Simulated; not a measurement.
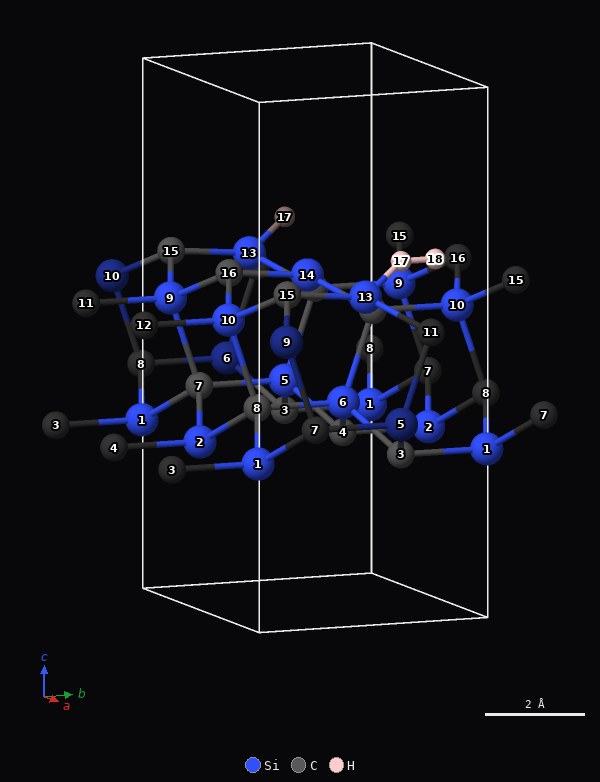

Fig. 1: The structure as given in the input (ball-and-stick view of the cell of the calculation, with the vacuum cut short, seen slightly off an axis; neighbours outside the cell are drawn fainter; atoms are numbered from 1 in the order of the input). An atom can appear more than once, as a periodic image.

Run report: C$_{4}$HSi$_{4}$, single-point calculation

C$_{4}$HSi$_{4}$ (slab, 18 atoms in the cell), computed with DFT LDA, scalar-relativistic, plane waves, PAW, PAW set soft_1, no spin polarisation.

The structure derives from an entry of the Crystallography Open Database. Figures and captions count atoms from 1; the log counts them from 0 in places.

What the program printed:
```
Warning: [file] the record states the generating functional pbe (its physics header spells it `PBE`), which answers neither for hamiltonian.xc's functional nor for the lda family's — results may be inconsistent (PPs are generated against a specific XC)
Warning: [file] the record states the generating functional pbe (its physics header spells it `PBE`), which answers neither for hamiltonian.xc's functional nor for the lda family's — results may be inconsistent (PPs are generated against a specific XC)
Warning: [file] the record states the generating functional pbe (its physics header spells it `PBE`), which answers neither for hamiltonian.xc's functional nor for the lda family's — results may be inconsistent (PPs are generated against a specific XC)
Engine: dft, aarch64-unknown-linux-gnu
Pseudopotentials: kind: paw
Pseudopotential: Si, paw, valence charge 4, recommended cutoff 420 eV (normal), [file]
Pseudopotential: C, paw, valence charge 4, recommended cutoff 420 eV (normal), [file]
Pseudopotential: H, paw, valence charge 1, recommended cutoff 420 eV (normal), [file]
Functional definition: SPW92
  exchange = slater_x
  correlation = pw_c
Crystal: 18 atoms, lattice volume = 656.953 Å³
Basis set: ecut = 420 eV, 12819 PW (Γ)
Bands: 51, of which v1, the nominal top of the filled ones, is band 33 counted from 1 (32 counted from 0)
Symmetry: 1 space group operations
Space group: P1 (ITA 1), of the structure as read, at distance tolerance 8.7e-5 Å
k-points: 16 of 30 (time reversal used)
Non-local potential: Si, projectors of the file, l = 0: 2, l = 1: 2, l = 2: 1
Non-local potential: C, projectors of the file, l = 0: 2, l = 1: 2, l = 2: 1
Non-local potential: H, projectors of the file, l = 0: 2, l = 1: 1
PAW form: soft (Blöchl's): semilocal exchange-correlation on the pseudo side does not see the compensation charge
PAW frozen core: Si, regenerated for the run's functional, and the local potential with it (the file was generated under x = pbe(κ = 0.804, μ = 0.2195149727645171), c = pbe(β = 0.06672455060314922))
PAW frozen core: C, regenerated for the run's functional, and the local potential with it (the file was generated under x = pbe(κ = 0.804, μ = 0.2195149727645171), c = pbe(β = 0.06672455060314922))
PAW one-centre angular grid: Si, 110 points (default); XC on 64 Gauss nodes
PAW one-centre angular grid: C, 110 points (default); XC on 64 Gauss nodes
PAW one-centre angular grid: H, 110 points (default); XC on 64 Gauss nodes
Initial density: superposition of atomic densities (neutral atoms: chi_scale 0, normalization atom)
Initial wavefunctions: pseudopotential atomic-orbital guess
Functional: x = slater, c = lda
SCF iter   1: F=—  HF=-6852.710684 eV  |F-HF|=—  |Δ(HF+E_count)|=         —  Δρ=8.30e-2  dr2=6.59e1  ethr=3.10e-3  p=0.000 e·Å  D=3.73e-7 V/Å  ΔV_dip=-0.00 eV  dr2_dipole=1.01e-1  V_vac-E_F(+/−)=8.16/8.16 eV  ⟨swp⟩=8.8  Hψ=5334  notcnv=0  defer=82
efield: sawtooth ramp at fractional position 0.7571 (placed from the atoms, in the widest stretch of the axis that holds none; the zero of the levels goes with the place), width 0.0400; the density the first Hamiltonian is built on has a dipole p = 0.000 e·Å; the dipole correction subtracts the counter field D = 3.73e-7 V/Å, which shifts the + side's vacuum level by -0.00 eV against the − side's; the planar-averaged density in the ramp window peaks in size at 9.6e-7 e/Å³
preconditioner: auto → Resta (q_TF=auto, 1.860 Å⁻¹)  ε∞=1.9  [insulator: Δε(μ)=2.823 eV  Ē_g=12.292 eV  σ=0.050 eV  W_gap=1.00  n_scr=80 (ndim 8)  ℏωp=11.8 eV  f_vac=0.634  D(μ)=0.00/eV (n_scr^D=0)  ε∞_Penn≈1.9  vacuum switching on, ρ_ref=1.1e-2 e/Å³]
SCF iter   2: F=—  HF=-6835.469421 eV  |F-HF|=—  |Δ(HF+E_count)|=    1.72e1  Δρ=3.49e-2  dr2=1.32e1  ethr=3.10e-3  p=-0.226 e·Å  D=-6.21e-2 V/Å  ΔV_dip=1.33 eV  dr2_dipole=1.42e0  V_vac-E_F(+/−)=6.06/4.73 eV  ⟨swp⟩=4.9  Hψ=2399  notcnv=0  defer=220
preconditioner: auto → LDOS  [insulator: Δε(μ)=0.074 eV  Ē_g=10.924 eV  σ=0.050 eV  W_gap=0.71  n_scr=80 (ndim 8)  ℏωp=11.8 eV  f_vac=0.645  D(μ)=1.82/eV (n_scr^D=4)  ε∞_Penn≈2.2  β→1.0]
SCF iter   3: F=—  HF=-6833.304625 eV  |F-HF|=—  |Δ(HF+E_count)|=    2.16e0  Δρ=8.70e-3  dr2=7.91e-1  ethr=3.10e-3  p=0.131 e·Å  D=3.60e-2 V/Å  ΔV_dip=-0.77 eV  dr2_dipole=4.25e-2  V_vac-E_F(+/−)=4.70/5.48 eV  ⟨swp⟩=3.4  Hψ=1511  notcnv=0  defer=217
SCF iter   4: F=—  HF=-6833.199373 eV  |F-HF|=—  |Δ(HF+E_count)|=   1.05e-1  Δρ=4.86e-3  dr2=3.23e-1  ethr=1.20e-3  p=0.055 e·Å  D=1.50e-2 V/Å  ΔV_dip=-0.32 eV  dr2_dipole=9.41e-3  V_vac-E_F(+/−)=4.68/5.00 eV  ⟨swp⟩=3.2  Hψ=1281  notcnv=0  defer=218
SCF iter   5: F=—  HF=-6833.134604 eV  |F-HF|=—  |Δ(HF+E_count)|=   6.48e-2  Δρ=1.36e-3  dr2=3.13e-2  ethr=4.90e-4  p=0.074 e·Å  D=2.05e-2 V/Å  ΔV_dip=-0.44 eV  dr2_dipole=5.60e-3  V_vac-E_F(+/−)=4.65/5.09 eV  ⟨swp⟩=2.4  Hψ=1188  notcnv=0  defer=218
SCF iter   6: F=—  HF=-6833.128522 eV  |F-HF|=—  |Δ(HF+E_count)|=   6.08e-3  Δρ=3.86e-4  dr2=1.54e-3  ethr=4.74e-5  p=0.096 e·Å  D=2.63e-2 V/Å  ΔV_dip=-0.56 eV  dr2_dipole=7.60e-5  V_vac-E_F(+/−)=4.53/5.10 eV  ⟨swp⟩=2.4  Hψ=1300  notcnv=0  defer=218
SCF iter   7: F=—  HF=-6833.128437 eV  |F-HF|=—  |Δ(HF+E_count)|=   8.48e-5  Δρ=1.36e-4  dr2=1.89e-4  ethr=2.34e-6  p=0.097 e·Å  D=2.66e-2 V/Å  ΔV_dip=-0.57 eV  dr2_dipole=2.79e-5  V_vac-E_F(+/−)=4.53/5.10 eV  ⟨swp⟩=2.3  Hψ=1060  notcnv=0  defer=218
SCF iter   8: F=—  HF=-6833.128469 eV  |F-HF|=—  |Δ(HF+E_count)|=   3.14e-5  Δρ=4.47e-5  dr2=1.46e-5  ethr=2.86e-7  p=0.098 e·Å  D=2.71e-2 V/Å  ΔV_dip=-0.58 eV  dr2_dipole=8.82e-8  V_vac-E_F(+/−)=4.52/5.10 eV  ⟨swp⟩=2.3  Hψ=1060  notcnv=0  defer=218
SCF iter   9: F=—  HF=-6833.128554 eV  |F-HF|=—  |Δ(HF+E_count)|=   8.50e-5  Δρ=1.29e-5  dr2=1.28e-6  ethr=2.21e-8  p=0.098 e·Å  D=2.71e-2 V/Å  ΔV_dip=-0.58 eV  dr2_dipole=5.03e-8  V_vac-E_F(+/−)=4.52/5.10 eV  ⟨swp⟩=2.2  Hψ=1232  notcnv=0  defer=218
SCF iter  10: F=—  HF=-6833.128555 eV  |F-HF|=—  |Δ(HF+E_count)|=   1.73e-6  Δρ=4.55e-6  dr2=2.05e-7  ethr=1.94e-9  p=0.098 e·Å  D=2.70e-2 V/Å  ΔV_dip=-0.58 eV  dr2_dipole=9.58e-10  V_vac-E_F(+/−)=4.52/5.10 eV  ⟨swp⟩=2.2  Hψ=1161  notcnv=0  defer=218
SCF iter  11: F=-6833.128556 eV  HF=-6833.128556 eV  |F-HF|=3.28e-8  |Δ(HF+E_count)|=   2.33e-7  Δρ=1.36e-6  dr2=1.87e-8  ethr=1.52e-10  p=0.098 e·Å  D=2.70e-2 V/Å  ΔV_dip=-0.58 eV  dr2_dipole=2.03e-9  V_vac-E_F(+/−)=4.52/5.10 eV  ⟨swp⟩=37.1  Hψ=11368  notcnv=0
SCF 1 converged in 11 iterations: F = -6833.128556 eV  dr2 = 1.87e-8
  greatest PAW one-centre occupation: 0.665 electrons in one spin orbital (limit 2), on the C atom at site 11 (counted from 0), in its partial waves of l = 0
```

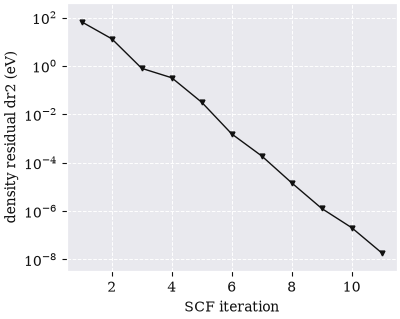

Fig. 2: Convergence of the self-consistent field: density residual dr2 against the SCF iteration. The residual falls at every step.

```
WARN: The output density's exchange-correlation potential varies sharply where the density is thin. Do not read a vacuum level from v_tot or v_xc, or from such a field of the output density. On a cell that repeats whose density bears no net charge and no dipole along the vacuum's axis use v_es (v_loc + v_h of the components); under efield.dipole_correction with no amplitude use v_es + v_field, which holds any external_charges[].barrier, or the levels of the report's work_function block, which leave it out; under a non-zero efield.amplitude the vacuum is tilted and has no level; on a cell that repeats and bears such a dipole with no correction it is tilted too, and efield.dipole_correction with no amplitude gives each side of its ramp a level where efield: is served; in a cell that repeats whose density bears a net charge (total_charge, or a fill off its count) it is curved and has none; of a slab under crystal.periodic whose density bears no net charge use v_es, which has a level on each side, short of where the two are joined; of another it falls or rises all the way out and has none; of a slab beside external_charges read slab_vacuum_level instead, which it has where they leave it neutral. The grid or the basis barely resolves most such structure, and the values can differ between equally converged runs; as a rule a tighter scf.convergence.dr2_threshold does not remove it. Where the density itself ripples (under the LDA too) a higher basis.ecutwfc lessens it. The files hold the spikes' plane waves up to the density's cutoff. Files: v_tot_of_output_density and the like, and their columns of v_z.tsv (output.write_potential); v_xc_of_output_density and the like, and their columns of v_comp_z.tsv (output.write_potential_components). Measured: with its Gaussian average of σ = 0.25 Å subtracted twice, the exchange-correlation potential is over 0.1 eV at 431 of the grid points where the equally averaged density (valence and model cores) is under 1e-3 e/Å³, and 0.278 eV at the most among them, at an averaged density of 1.1e-5 e/Å³. The input density's (outcome.potential() and, of a run that writes arrays, v_tot and v_xc) is over 0.1 eV, so measured, at 448 points of its own thin density, 0.279 eV at the most. See output.write_potential in the manual, Limitations
SCF converged after 11 iterations
Free energy (F): -6833.128556 eV
Harris-Foulkes:  -6833.128556 eV  (|F-HF|=3.28e-8)
Internal energy: -6833.128556 eV  (E = F + TS)
E sigma→0 (E₀):  -6833.128556 eV
Fermi energy:    -0.970875 eV
Dipole field:    D = 0.026993 V/Å  (p = 0.098000 e·Å, saw-weighted, corrected)
Work function:   Φ+ = 4.5237 eV   Φ− = 5.1020 eV
Levels:          The Fermi level and band energies are counted from a zero that moves with the ramp; work functions are not
--- Per-component energies (eV) ---
  E_band       = -501.921752
  E_kinetic    = 1089.273085
  E_local      = -27585.258294  (includes V_loc(G=0)·N_el)
  E_nonlocal   = 386.050604
  E_hartree    = 13289.680165
  E_xc         = -851.280386
  E_vxc        = -885.210853  (∫ρ·V_xc dr)
  E_paw        = -4621.266103  (= ΣΔE_a)
  E_vpaw       = -86.372589  (= ΣTr[D̂ρ^β])
  E_aug_tail   = -0.001805  (compensation charges beyond the density's cutoff)
  E_efield     = 0.001323  (sawtooth field / dipole correction)
  E_vefield    = 0.239375  (∫n·V_field dr)
  E_ewald      = 11458.495550
  E_core_change = 1.177306  (= ΣΔE_core)
  E_smearing   = -0.000000  (= −TS)
  E_closure    = -0.000000  (closes the sum)
  Σ components = -6833.128556   (vs F -6833.128556, Δ=0.00e0)
--- Forces (eV/Å), atoms counted from 1 ---
  atom   1  Si     0.02239982    -2.20794576     2.23994601
  atom   2  Si    -0.02681433    -2.26014760     1.80929456
  atom   3  C     -0.01200283     1.27350493     1.52802310
  atom   4  C     -0.00502899     1.37385399     1.31464703
  atom   5  Si     0.19379499     0.86442340    -2.75075663
  atom   6  Si    -0.56000830     0.92940565    -2.74109187
  atom   7  C     -0.12526425     0.14619286    -0.79774493
  atom   8  C      0.09006060     0.01999107    -0.81856852
  atom   9  Si     0.42835574    -0.03437978    -0.67349157
  atom  10  Si    -1.33526757     1.22416908    -1.99698892
  atom  11  C      0.07262251    -0.27948621    -0.48099744
  atom  12  C     -2.77740479    -1.56250544    -3.92124196
  atom  13  Si     2.99213023    -4.54234498    -2.56634025
  atom  14  Si     0.10625258     0.25034648    -0.24873197
  atom  15  C     -0.33869084    -1.44308522     0.52287942
  atom  16  C      0.11123776    -0.17647405     0.16807791
  atom  17  H     -1.24094688     2.44469179     6.79058300
  atom  18  H      2.40457741     3.97982657     2.62200985
  max |Σ_I F_I| component: 4.93e-4 eV/Å
--- Band table (eV; the first three rows and the last of 16) ---
  k-point 0: bands = ["-17.7270", "-15.5368", "-14.5599", "-13.7762", "-13.4939", "-12.6081", "-11.8912", "-11.6746", "-11.2587", "-10.3569", "-9.2371", "-9.1491", "-8.5038", "-7.8192", "-7.7326", "-7.2533", "-6.8335", "-6.4699", "-6.0473", "-5.6715", "-5.4164", "-5.1434", "-4.6669", "-4.4135", "-3.7198", "-3.6027", "-3.2386", "-3.1485", "-2.6557", "-2.1931", "-2.0487", "-1.5335", "-1.3919", "-0.3791", "0.1811", "0.7664", "1.0548", "1.7917", "2.3913", "2.5137", "2.8528", "2.9552", "3.6007", "3.8882", "3.9440", "4.0076", "4.3167", "4.4939", "4.9121", "5.0197", "5.1467"]
  k-point 1: bands = ["-17.6156", "-15.4865", "-14.4774", "-14.0481", "-13.5877", "-12.6950", "-12.1003", "-11.7955", "-11.3175", "-9.8964", "-9.5922", "-9.1572", "-8.3393", "-8.0827", "-7.7136", "-6.9297", "-6.6529", "-6.2525", "-6.0145", "-5.5708", "-5.1906", "-4.7028", "-4.4550", "-4.0591", "-3.9250", "-3.6294", "-3.3458", "-3.2813", "-2.8460", "-2.3319", "-2.0295", "-1.6814", "-1.5197", "-0.4574", "0.1007", "0.6660", "0.9319", "1.8529", "2.4619", "2.6746", "2.8351", "3.0387", "3.4453", "3.7111", "3.8182", "4.1134", "4.3756", "4.5443", "4.7687", "4.9545", "5.2947"]
  k-point 2: bands = ["-17.3210", "-15.5802", "-14.5682", "-14.1364", "-13.3341", "-13.0643", "-12.7713", "-11.8616", "-11.5245", "-10.0048", "-9.2161", "-8.9703", "-8.6049", "-8.3635", "-7.5091", "-6.6833", "-5.7581", "-5.4995", "-5.4053", "-5.2811", "-4.7870", "-4.7295", "-4.4770", "-4.0884", "-3.8972", "-3.7479", "-3.5431", "-3.2391", "-3.0272", "-2.6980", "-2.0157", "-1.8910", "-1.5134", "-0.5961", "-0.2461", "0.4810", "0.8813", "1.8094", "2.2859", "2.4433", "2.9347", "3.1151", "3.4348", "3.8020", "3.9678", "4.0532", "4.2491", "4.4493", "4.8100", "4.8932", "4.9887"]
  k-point 15: bands = ["-17.3637", "-15.9367", "-14.7110", "-13.8687", "-13.6368", "-13.0666", "-11.8774", "-11.6192", "-11.2227", "-9.6642", "-9.1473", "-8.6846", "-8.2018", "-7.6510", "-7.3849", "-7.0580", "-6.7382", "-6.5615", "-6.0560", "-5.6848", "-5.6087", "-5.0016", "-4.7666", "-4.4610", "-4.1816", "-4.0145", "-3.6315", "-3.5132", "-3.0845", "-2.6419", "-2.0795", "-1.7166", "-1.5041", "-0.0316", "0.0896", "0.4678", "1.0292", "2.1135", "2.4694", "3.2212", "3.3838", "3.7334", "4.0165", "4.2203", "4.3221", "4.4339", "4.6483", "4.8543", "4.9771", "5.0677", "5.2754"]
```

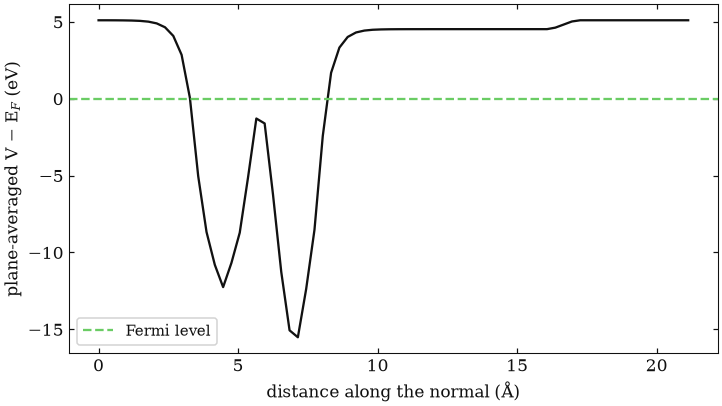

Fig. 3: Plane average of the electrostatic potential energy of an electron across the cell, from the Fermi level. The vacuum level lies 4.52 eV above the Fermi level on the upper side and 5.10 eV on the lower.

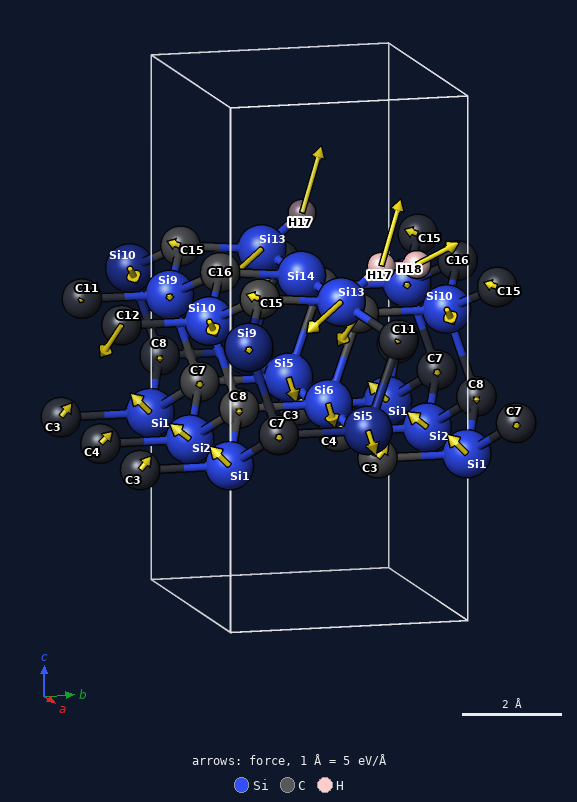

Fig. 4: Forces on the atoms as yellow arrows (ball-and-stick view of the cell of the calculation, with the vacuum cut short, seen slightly off an axis; neighbours outside the cell are drawn fainter; atoms are numbered from 1 in the order of the input); the smallest are left out. The largest act on H17 (7.32 eV/Å); Si13 (6.01 eV/Å); H18 (5.34 eV/Å); C12 (5.05 eV/Å), among others. The geometry is not a stationary point of this energy.

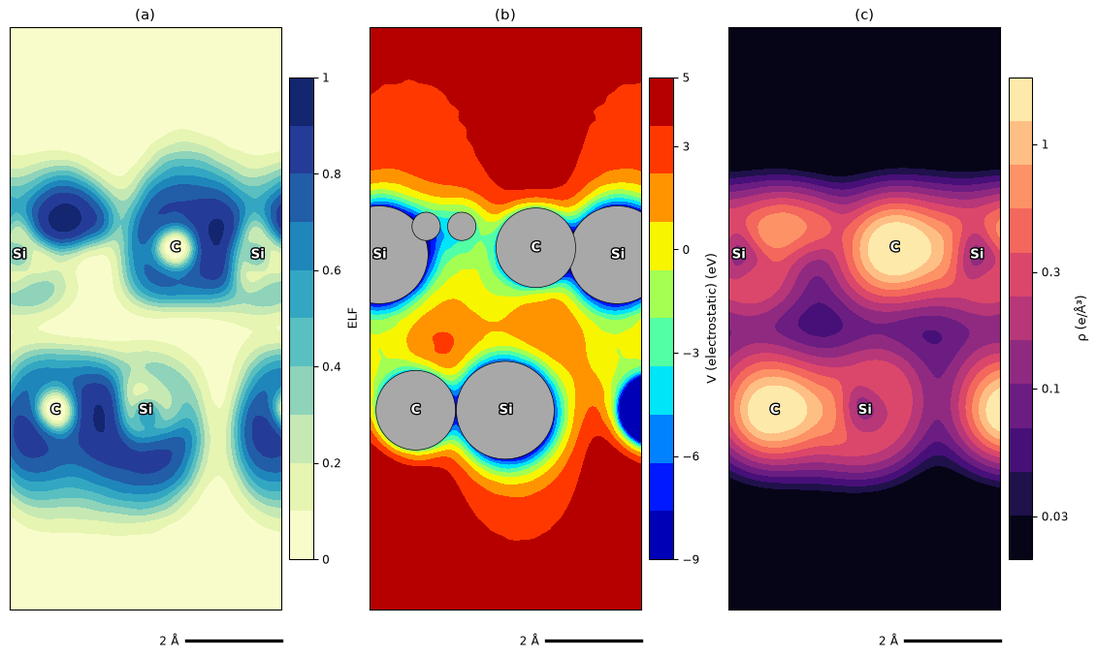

Fig. 5: (a) ELF; (b) electrostatic potential energy of an electron; (c) valence pseudo-density on the (100) plane of the calculation cell, a cut from vacuum to vacuum. Grey discs, where drawn, cover atomic cores. The density dies away to nearly zero in the vacuum. Core electrons are frozen (PAW), so the fields are smoothed inside the atomic spheres.

This output came from the following input.

The input:
```yaml
crystal:
  lattice:
    - [6.1126145963, 0.0, 0.0]
    - [0.0, 5.0163291813, 0.0]
    - [0.0, 0.0, 21.4250251324]
  atoms:
    - { symbol: Si, position: [0.0, 0.9953970937, 0.186697564] }
    - { symbol: Si, position: [0.5, 0.9953970937, 0.186697564] }
    - { symbol: C, position: [0.0, 0.6196029063, 0.186697564] }
    - { symbol: C, position: [0.5, 0.6196029063, 0.186697564] }
    - { symbol: Si, position: [0.25, 0.4953970937, 0.227877442] }
    - { symbol: Si, position: [0.75, 0.4953970937, 0.227877442] }
    - { symbol: C, position: [0.25, 0.1196029063, 0.227877442] }
    - { symbol: C, position: [0.75, 0.1196029063, 0.227877442] }
    - { symbol: Si, position: [0.25, 0.9933394623, 0.3138679432] }
    - { symbol: Si, position: [0.75, 0.9933394623, 0.3138679432] }
    - { symbol: C, position: [0.25, 0.6245248121, 0.3140845904] }
    - { symbol: C, position: [0.75, 0.6245248121, 0.3140845904] }
    - { symbol: Si, position: [0.0, 0.4657447851, 0.3396025631] }
    - { symbol: Si, position: [0.5, 0.4657447851, 0.3396025631] }
    - { symbol: C, position: [0.0, 0.1236384346, 0.3465585261] }
    - { symbol: C, position: [0.5, 0.1236384346, 0.3465585261] }
    - { symbol: H, position: [0.9166666667, 0.6632134843, 0.3675620021] }
    - { symbol: H, position: [0.9166666667, 0.8127252035, 0.3675620021] }
basis:
  ecutwfc: 420
kpoints:
  mp_grid: { grid: [5, 6, 1] }
hamiltonian:
  xc: lda
  pseudopotentials: { kind: paw, paw: { folder: soft_1 } }
scf:
  occupations: { method: gaussian, width: 0.05 }
output:
  forces: true
  eigenvalues: true
  write_density: true
  write_potential: true
  elf: true
  volumetric_format: npy
efield:
  axis: 3
  dipole_correction: true
  ramp_width: 0.04
```

Launch command:
```bash
dft run input.yaml --threads 1 --pin off --max-ram 3072MiB --backend cpu --events-out ev --progress --plain --runs-dir out
```

Results in brief:

- outcome: converged
- electrons treated: 66
- free energy: −6833.1286 eV
- work function, top face: 4.52 eV
- work function, bottom face: 5.10 eV
- Fermi energy: −0.971 eV
- gap on the k-point mesh: 0.52 eV
- work function (upper face): 4.52 eV
- largest force (length of the vector): 7.323 eV/Å
- hardware: 1 thread of Arm Neoverse V2, 24 GiB of memory available, shared host
- wall time: 79 s
- peak memory: 0.76 GiB

The program warns: the PAW datasets were made with another functional; the exchange-correlation potential is rough where the density is thin.
